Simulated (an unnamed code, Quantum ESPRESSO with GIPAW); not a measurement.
# CaSeO3: NMR parameters from first principles

What would the 43Ca NMR spectrum of CaSeO3 look like, and which site gives which line?

Main program and level: Quantum ESPRESSO with GIPAW 8.0dev (patched build); DFT, PBEsol, plane-wave PAW (pslibrary 1.0.0 recipes), scalar-relativistic, GIPAW; a patched development version of the program.

## Step 1: The starting structure

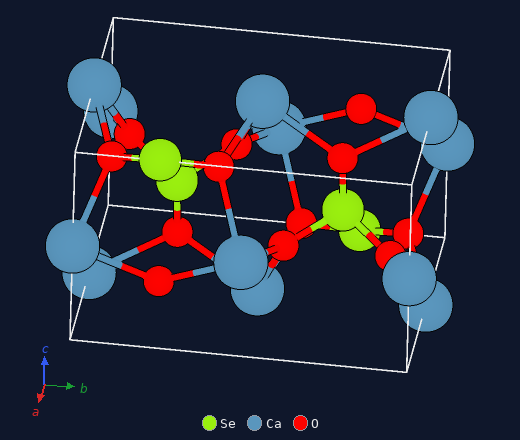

Start, viewed slightly off an axis; selenium green, calcium blue, oxygen red. Some periodic images of atoms are drawn too.

The cell is a computed entry of the Materials Project; it need not be the form that is stable at ambient conditions.

This structure had its atoms relaxed beforehand (DFT, PBEsol, plane-wave PAW (pslibrary 1.0.0 recipes), Quantum ESPRESSO with GIPAW), starting from the database entry, since shieldings follow bond lengths closely.

## Step 2: Ground state

First the ground state. The response equations take the occupied wavefunctions as exact, so conv_thr is set much tighter than for an energy. No empty states are asked for: the response is solved without them. The mesh has a spacing of 0.38 Å⁻¹ at most. The PAW files were made with ld1.x from the pslibrary 1.0.0 recipes, with GIPAW reconstruction switched on.

run_scf.py reads:

```python
from ase import Atoms
from ase.calculators.espresso import Espresso, EspressoProfile

atoms = Atoms(
    ['Se', 'Se', 'Se', 'Se', 'Ca', 'Ca', 'Ca', 'Ca', 'O', 'O', 'O', 'O', 'O', 'O', 'O', 'O', 'O', 'O', 'O', 'O'],
    cell=[
        [6.42879274, 0.00000000, 0.00000000],
        [0.00000000, 8.34205588, 0.00000000],
        [0.00000000, 0.00000000, 5.38834087],
    ],
    scaled_positions=[
        [0.97249726, 0.25000000, 0.98413019],
        [0.47249726, 0.25000000, 0.51586981],
        [0.52750274, 0.75000000, 0.48413019],
        [0.02750274, 0.75000000, 0.01586981],
        [0.00000000, 0.50000000, 0.50000000],
        [-0.00000000, -0.00000000, 0.50000000],
        [0.50000000, 0.50000000, -0.00000000],
        [0.50000000, -0.00000000, 0.00000000],
        [0.58113441, 0.75000000, 0.79827132],
        [0.82699007, 0.40884083, 0.86990497],
        [0.82699007, 0.09115917, 0.86990497],
        [0.32699007, 0.40884083, 0.63009503],
        [0.32699007, 0.09115917, 0.63009503],
        [0.08113441, 0.75000000, 0.70172868],
        [0.91886559, 0.25000000, 0.29827132],
        [0.67300993, 0.90884083, 0.36990497],
        [0.67300993, 0.59115917, 0.36990497],
        [0.17300993, 0.90884083, 0.13009503],
        [0.17300993, 0.59115917, 0.13009503],
        [0.41886559, 0.25000000, 0.20172868],
    ],
    pbc=True,
)
atoms.calc = Espresso(
    profile=EspressoProfile(command='mpirun -np 4 pw.x -nk 4', pseudo_dir='./'),
    pseudopotentials={
        'Se': 'Se.pbesol-dn-kjpaw_psl.1.0.0-gipaw.UPF',
        'Ca': 'Ca.pbesol-spn-kjpaw_psl.1.0.0-gipaw.UPF',
        'O': 'O.pbesol-n-kjpaw_psl.1.0.0-gipaw.UPF',
    },
    input_data={
        'control': {'calculation': 'scf', 'prefix': 'x', 'outdir': './tmp/'},
        'system': {'ecutwfc': 65, 'ecutrho': 390, 'nbnd': 88},
        'electrons': {'conv_thr': 1.0e-10, 'mixing_beta': 0.7, 'electron_maxstep': 100},
    },
    kpts=(3, 2, 4),
    koffset=(1, 1, 1),
)
print('energy', atoms.get_potential_energy(), 'eV')
```

ASE writes espresso.pwi from it and starts pw.x, whose log goes to espresso.pwo.

Started as:

```bash
$ python run_scf.py
```

The program printed:

```text
Warning: card &CELL ignored
Warning: card &FCP ignored
Warning: card &RISM ignored

     using ibrav=0 with symmetry is DISCOURAGED, use correct ibrav instead

     bravais-lattice index     =            0
     lattice parameter (alat)  =      12.1487  a.u.
     unit-cell volume          =    1950.0879 (a.u.)^3
     number of atoms/cell      =           20
     number of atomic types    =            3
     number of electrons       =       176.00
     number of Kohn-Sham states=           88
     kinetic-energy cutoff     =      65.0000  Ry
     charge density cutoff     =     390.0000  Ry
     scf convergence threshold =      1.0E-10
     mixing beta               =       0.7000
     number of iterations used =            8  plain     mixing
     Exchange-correlation= SLA-PW-PSX-PSC
                           (   1   4  10   8   0   0   0)
[...]
Se               16.00    78.97100     Se( 1.00)
     Ca               10.00    40.07800     Ca( 1.00)
     O                 6.00    15.99900     O ( 1.00)

      8 Sym. Ops., with inversion, found ( 6 have fractional translation)
[...]
number of k points=     4
[...]
Dense  grid:   253575 G-vectors     FFT dimensions: (  80, 100,  72)

     Smooth grid:   138035 G-vectors     FFT dimensions: (  64,  90,  54)

     Check: negative core charge=   -0.000003

     Initial potential from superposition of free atoms

     starting charge     175.9813, renormalised to     176.0000
     Starting wfcs are  116 randomized atomic wfcs

     Self-consistent Calculation

     iteration #  1     ecut=    65.00 Ry     beta= 0.70
     Davidson diagonalization with overlap
     ethr =  1.00E-02,  avg # of iterations =  2.0

     total energy              =   -2611.64649963 Ry
     estimated scf accuracy    <       7.05637710 Ry

     iteration #  2     ecut=    65.00 Ry     beta= 0.70
     Davidson diagonalization with overlap
     ethr =  4.01E-03,  avg # of iterations =  7.0

     total energy              =   -2614.75387629 Ry
     estimated scf accuracy    <      10.66798829 Ry

     iteration #  3     ecut=    65.00 Ry     beta= 0.70
     Davidson diagonalization with overlap
     ethr =  4.01E-03,  avg # of iterations =  2.0

     total energy              =   -2613.24344090 Ry
     estimated scf accuracy    <       3.32049555 Ry

[...]
total energy              =   -2616.32944800 Ry
[...]
iteration # 29     ecut=    65.00 Ry     beta= 0.70
     Davidson diagonalization with overlap
     ethr =  4.01E-13,  avg # of iterations =  6.2

     total energy              =   -2616.32944800 Ry
     estimated scf accuracy    <          1.1E-10 Ry

     iteration # 30     ecut=    65.00 Ry     beta= 0.70
     Davidson diagonalization with overlap
     ethr =  1.00E-13,  avg # of iterations =  2.0

     End of self-consistent calculation
     [one-electron energies left out]

!    total energy              =   -2616.32944800 Ry
     total all-electron energy =    -26665.256166 Ry
     estimated scf accuracy    <          4.8E-11 Ry

     The total energy is the sum of the following terms:
     one-electron contribution =   -1136.23961754 Ry
     hartree contribution      =     637.52560594 Ry
     xc contribution           =    -249.33946388 Ry
     ewald contribution        =    -972.85902306 Ry
     one-center paw contrib.   =    -895.41694946 Ry

     convergence has been achieved in  30 iterations
[...]
JOB DONE.
```

It took 4.4 min on 4 MPI ranks of Arm Neoverse V1, shared host; peak memory 2 GiB; 18 min of CPU time.

It converged in 30 cycles to an estimated accuracy of 5e-11 Ry, on 4 irreducible k-points.

## Step 3: Shieldings

A uniform field breaks periodicity, so gipaw.x applies it as a wave of small q and takes the limit. It solves for the first-order states, builds the induced current and gets the field at each nucleus by Biot–Savart; the PAW spheres add what the smooth waves miss near the nuclei. pawproj makes the reconstruction use the PAW data sets' own projectors.

nmr.in reads:

```
&inputgipaw
  job = 'nmr'
  prefix = 'x'
  tmp_dir = './tmp/'
  restart_mode = 'from_scratch'
  verbosity = 'low'
  q_gipaw = 0.01
  spline_ps = .true.
  conv_threshold = 1.0d-11
  use_nmr_macroscopic_shape = .false.
  pawproj(1) = .true.
  pawproj(2) = .true.
  pawproj(3) = .true.
/
```

Started as:

```bash
$ mpirun -np 4 gipaw.x -in nmr.in > nmr.out
```

The program printed:

```text
[banner, memory and clock lines left out]
[a note of our patched build left out]

     Parallelizing q-star over 1 images

     IMPORTANT: XC functional enforced from input :
     Exchange-correlation= PBESOL
                           (   1   4  10   8   0   0   0)
     Any further DFT definition will be discarded
     Please, verify this is what you really want

     Check: negative core charge=   -0.000003
[...]
projs nearly linearly dependent: l=0  n1,n2= 1, 2  s=  0.99168239
[...]
alpha_pv=     97.5839 eV

     spline_ps is .false., expect some extrapolation errors

     q-space interpolation up to    78.00 Rydberg

     GIPAW job: nmr
     NMR macroscopic correction: no
[...]
Computing the magnetic susceptibility     isolve=0    ethr=  0.1000E-10
     Starting from scratch
     k-point #    1 of     4      pool #  1    cpu time:       2.9
[...]
End of magnetic susceptibility calculation

     f-sum rule (1st term):
          -142.1486          0.0000          0.0000
             0.0000       -142.2235          0.0000
             0.0000          0.0000       -142.2520

     f-sum rule (2nd term):
            -3.2348          0.0000          0.0000
             0.0000         -3.1395          0.0000
             0.0000          0.0000         -3.1303

     f-sum rule (should be  -145.3797):
          -145.3834          0.0000          0.0000
             0.0000       -145.3631          0.0000
             0.0000          0.0000       -145.3823

[... susceptibilities left out ...]
     Contributions to the NMR chemical shifts: -------------------------------

     Macroscopic shape contribution in ppm:                    0.00
             0.0000          0.0000          0.0000
             0.0000          0.0000          0.0000
             0.0000          0.0000          0.0000

     Core contribution in ppm:

     Atom  1  Se  pos: (  0.972497  0.324402  0.824856)  core sigma:        2629.72
     Atom  2  Se  pos: (  0.472497  0.324402  0.432380)  core sigma:        2629.72
     Atom  3  Se  pos: (  0.527503  0.973206  0.405777)  core sigma:        2629.72
     Atom  4  Se  pos: (  0.027503  0.973206  0.013301)  core sigma:        2629.72
     Atom  5  Ca  pos: (  0.000000  0.648804  0.419079)  core sigma:        1264.01
     Atom  6  Ca  pos: (  0.000000  0.000000  0.419079)  core sigma:        1264.01
     Atom  7  Ca  pos: (  0.500000  0.648804  0.000000)  core sigma:        1264.01
     Atom  8  Ca  pos: (  0.500000  0.000000  0.000000)  core sigma:        1264.01
     Atom  9  O   pos: (  0.581134  0.973206  0.669077)  core sigma:         270.50
     Atom 10  O   pos: (  0.826990  0.530515  0.729117)  core sigma:         270.50
     Atom 11  O   pos: (  0.826990  0.118289  0.729117)  core sigma:         270.50
     Atom 12  O   pos: (  0.326990  0.530515  0.528119)  core sigma:         270.50
     Atom 13  O   pos: (  0.326990  0.118289  0.528119)  core sigma:         270.50
     Atom 14  O   pos: (  0.081134  0.973206  0.588159)  core sigma:         270.50
     Atom 15  O   pos: (  0.918866  0.324402  0.249998)  core sigma:         270.50
     Atom 16  O   pos: (  0.673010  1.179320  0.310039)  core sigma:         270.50
     Atom 17  O   pos: (  0.673010  0.767093  0.310039)  core sigma:         270.50
     Atom 18  O   pos: (  0.173010  1.179320  0.109040)  core sigma:         270.50
     Atom 19  O   pos: (  0.173010  0.767093  0.109040)  core sigma:         270.50
     Atom 20  O   pos: (  0.418866  0.324402  0.169080)  core sigma:         270.50

     Bare contribution in ppm:

     Atom  1  Se  pos: (  0.972497  0.324402  0.824856)  bare sigma:          15.68
[...]
Atom  2  Se  pos: (  0.472497  0.324402  0.432380)  bare sigma:          15.68
[...]
Atom  3  Se  pos: (  0.527503  0.973206  0.405777)  bare sigma:          15.68
[...]
Atom  4  Se  pos: (  0.027503  0.973206  0.013301)  bare sigma:          15.68
[...]
Atom  5  Ca  pos: (  0.000000  0.648804  0.419079)  bare sigma:          94.35
[...]
Atom  6  Ca  pos: (  0.000000  0.000000  0.419079)  bare sigma:          94.35
[...]
Atom  7  Ca  pos: (  0.500000  0.648804  0.000000)  bare sigma:          94.35
[...]
Atom  8  Ca  pos: (  0.500000  0.000000  0.000000)  bare sigma:          94.35
[...]
Atom  9  O   pos: (  0.581134  0.973206  0.669077)  bare sigma:         -14.05
[...]
Atom 10  O   pos: (  0.826990  0.530515  0.729117)  bare sigma:         -17.11
[...]
Atom 11  O   pos: (  0.826990  0.118289  0.729117)  bare sigma:         -17.11
[...]
Atom 12  O   pos: (  0.326990  0.530515  0.528119)  bare sigma:         -17.11
[...]
Atom 13  O   pos: (  0.326990  0.118289  0.528119)  bare sigma:         -17.11
[...]
Atom 14  O   pos: (  0.081134  0.973206  0.588159)  bare sigma:         -14.05
[...]
Atom 15  O   pos: (  0.918866  0.324402  0.249998)  bare sigma:         -14.05
[...]
Atom 13  O   pos: (  0.326990  0.118289  0.528119)  para_oo sigma:          -0.00
[...]
Atom 14  O   pos: (  0.081134  0.973206  0.588159)  para_oo sigma:          -0.09
[...]
Atom 15  O   pos: (  0.918866  0.324402  0.249998)  para_oo sigma:          -0.09
[...]
Atom 16  O   pos: (  0.673010  1.179320  0.310039)  para_oo sigma:          -0.00
[...]
Atom 17  O   pos: (  0.673010  0.767093  0.310039)  para_oo sigma:          -0.00
[...]
Atom 18  O   pos: (  0.173010  1.179320  0.109040)  para_oo sigma:          -0.00
[...]
Atom 19  O   pos: (  0.173010  0.767093  0.109040)  para_oo sigma:          -0.00
[...]
Atom 20  O   pos: (  0.418866  0.324402  0.169080)  para_oo sigma:          -0.09
[...]
Paramagnetic US L_R Q_R contribution in ppm:

     Atom  1  Se  pos: (  0.972497  0.324402  0.824856)  para_lq sigma:       -1010.85
[...]
Atom  2  Se  pos: (  0.472497  0.324402  0.432380)  para_lq sigma:       -1010.85
[...]
Atom  3  Se  pos: (  0.527503  0.973206  0.405777)  para_lq sigma:       -1010.85
[...]
Atom  4  Se  pos: (  0.027503  0.973206  0.013301)  para_lq sigma:       -1010.85
[...]
Atom  5  Ca  pos: (  0.000000  0.648804  0.419079)  para_lq sigma:         269.60
[...]
Atom  6  Ca  pos: (  0.000000  0.000000  0.419079)  para_lq sigma:         269.60
[...]
Atom  7  Ca  pos: (  0.500000  0.648804  0.000000)  para_lq sigma:         269.60
[...]
Atom  8  Ca  pos: (  0.500000  0.000000  0.000000)  para_lq sigma:         269.60
[...]
Atom  9  O   pos: (  0.581134  0.973206  0.669077)  para_lq sigma:        -222.18
[...]
Atom 10  O   pos: (  0.826990  0.530515  0.729117)  para_lq sigma:        -222.96
[...]
Atom 11  O   pos: (  0.826990  0.118289  0.729117)  para_lq sigma:        -222.96
[...]
Atom 12  O   pos: (  0.326990  0.530515  0.528119)  para_lq sigma:        -222.96
[...]
Atom 13  O   pos: (  0.326990  0.118289  0.528119)  para_lq sigma:        -222.96
[...]
Atom 14  O   pos: (  0.081134  0.973206  0.588159)  para_lq sigma:        -222.18
[...]
Atom 15  O   pos: (  0.918866  0.324402  0.249998)  para_lq sigma:        -222.18
[...]
Atom 16  O   pos: (  0.673010  1.179320  0.310039)  para_lq sigma:        -222.96
[...]
Atom 17  O   pos: (  0.673010  0.767093  0.310039)  para_lq sigma:        -222.96
[...]
Atom 18  O   pos: (  0.173010  1.179320  0.109040)  para_lq sigma:        -222.96
[...]
Atom 19  O   pos: (  0.173010  0.767093  0.109040)  para_lq sigma:        -222.96
[...]
Atom 20  O   pos: (  0.418866  0.324402  0.169080)  para_lq sigma:        -222.18
[...]
Total NMR chemical shifts in ppm: ---------------------------------------
     (adopting the Simpson convention for anisotropy and asymmetry)-----------

     Atom  1  Se  pos: (  0.972497  0.324402  0.824856)  Total sigma:         237.65
           304.7803         -0.0000         -5.4624
            -0.0000        202.1165         -0.0000
           -55.3773          0.0000        206.0534

     Se      1    anisotropy:    113.63    eta:    0.0618
[...]
Atom  2  Se  pos: (  0.472497  0.324402  0.432380)  Total sigma:         237.65
[... its tensor is left out ...]
     Atom  3  Se  pos: (  0.527503  0.973206  0.405777)  Total sigma:         237.65
[... its tensor is left out ...]
     Atom  4  Se  pos: (  0.027503  0.973206  0.013301)  Total sigma:         237.65
[... its tensor is left out ...]
     Atom  5  Ca  pos: (  0.000000  0.648804  0.419079)  Total sigma:        1058.37
          1064.0199         -0.9033          3.7411
            -0.9812       1054.9327         -6.1128
             0.0006          9.2419       1056.1568

     Ca      5    anisotropy:      9.16    eta:    0.5828
[...]
Atom  6  Ca  pos: (  0.000000  0.000000  0.419079)  Total sigma:        1058.37
[... its tensor is left out ...]
     Atom  7  Ca  pos: (  0.500000  0.648804  0.000000)  Total sigma:        1058.37
[... its tensor is left out ...]
     Atom  8  Ca  pos: (  0.500000  0.000000  0.000000)  Total sigma:        1058.37
[... its tensor is left out ...]
     Atom  9  O   pos: (  0.581134  0.973206  0.669077)  Total sigma:         -36.53
          -104.3595          0.0000         40.3834
            -0.0000         23.2984          0.0000
            30.3477          0.0000        -28.5148

     O       9    anisotropy:   -122.65    eta:    0.4633
[...]
Atom 10  O   pos: (  0.826990  0.530515  0.729117)  Total sigma:         -46.83
           -60.7398        -29.9684         16.8836
           -34.7921        -52.6205         30.4210
            20.8894         28.2248        -27.1385

     O      10    anisotropy:    -85.99    eta:    0.3624
[...]
Atom 11  O   pos: (  0.826990  0.118289  0.729117)  Total sigma:         -46.83
[... its tensor is left out ...]
     Atom 12  O   pos: (  0.326990  0.530515  0.528119)  Total sigma:         -46.83
[... its tensor is left out ...]
     Atom 13  O   pos: (  0.326990  0.118289  0.528119)  Total sigma:         -46.83
[... its tensor is left out ...]
     Atom 14  O   pos: (  0.081134  0.973206  0.588159)  Total sigma:         -36.53
[... its tensor is left out ...]
     Atom 15  O   pos: (  0.918866  0.324402  0.249998)  Total sigma:         -36.53
[... its tensor is left out ...]
     Atom 16  O   pos: (  0.673010  1.179320  0.310039)  Total sigma:         -46.83
[... its tensor is left out ...]
     Atom 17  O   pos: (  0.673010  0.767093  0.310039)  Total sigma:         -46.83
[... its tensor is left out ...]
     Atom 18  O   pos: (  0.173010  1.179320  0.109040)  Total sigma:         -46.83
[... its tensor is left out ...]
     Atom 19  O   pos: (  0.173010  0.767093  0.109040)  Total sigma:         -46.83
[... its tensor is left out ...]
     Atom 20  O   pos: (  0.418866  0.324402  0.169080)  Total sigma:         -36.53
[... its tensor is left out ...]
```

Elapsed: 42 min, on 4 MPI ranks; peak memory 1.5 GiB; 2.8 h of CPU time.

The f-sum rule is met to 0.017 of 145.4 (0.01 %). Converged shieldings require that this miss be small, but a small miss does not prove them.

From the symmetric part of each tensor, with principal values σ11 ≤ σ22 ≤ σ33: σ_iso is their mean, the span is σ33 − σ11 and the skew 3(σ_iso − σ22)/span. (gipaw.x prints an anisotropy in another convention.)

```csv
site,atom no.,atoms in cell,σ_iso (ppm),span (ppm),skew
Se,1,4,237.6,116.0,0.92
Ca,5,4,1058,11,0.35
O(1),9,4,-36.5,141.6,-0.46
O(2),10,8,-46.8,96.4,-0.57
```

The macroscopic shape term is switched off. For a spherical sample the valence susceptibility of this run would add about 7 ppm to every site, a rough estimate, since the susceptibility converges slowly and lacks part of the PAW terms. Differences within the crystal don't depend on it, but shieldings of different compounds can't be compared to better than a few ppm without it.

In this run the largest span is that of O(1) (site symmetry m), with principal values -118.3, -14.6 and 23.3 ppm.

[end of part 1 of 2]

[Banner, clock, file and message-heading lines were taken out of the pw.x and gipaw.x logs.]

[Logs are printed without paths, hosts, clocks, repeated set-up lines and the standing remarks that a program may print on its own settings, such as how far it seeks lower states.]

[Hosts, paths, dates, database ids (printed as entryN), source tags and the programs' standing remarks are cut or masked in the printed files.]

[Where no reference line passes its bar on scatter, no shift is given, so a measured shift of this compound may stand uncompared.]
